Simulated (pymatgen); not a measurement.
# What a change of the lattice constants does to the lines of AlAu

AlAu in the cubic space group Pm3̄m, a = 3.224 Å (computed by DFT). Kinematic patterns for Mo Kα₁ radiation (0.7093 Å), computed for this cell and for copies with all axes scaled by −1.0 % and +1.0 %.

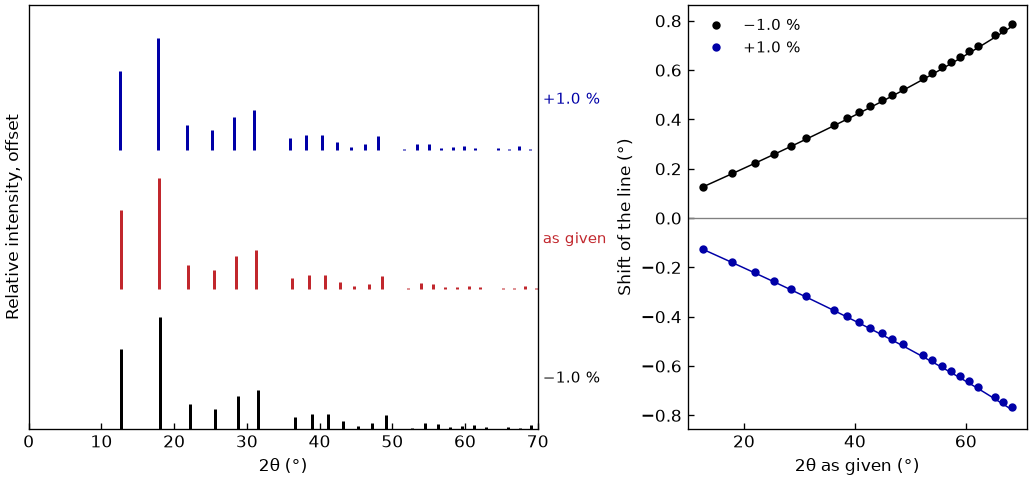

When every axis shrinks by 1.0 %, (100) at 12.63° moves by 0.13° and (431) at 68.24° by 0.79°. Differentiating Bragg's law gives Δ(2θ) = −2 tan θ · Δd/d (the curves on the right), so the same strain shifts lines at high angles most. That's why lattice constants are best taken from them. The run says nothing on whether this crystal structure is the stable one.

Run times and hardware (pymatgen, X-ray powder pattern, AlAu): 3 runs, 1.5 s each, on 1 thread of Arm Neoverse V1, shared host.
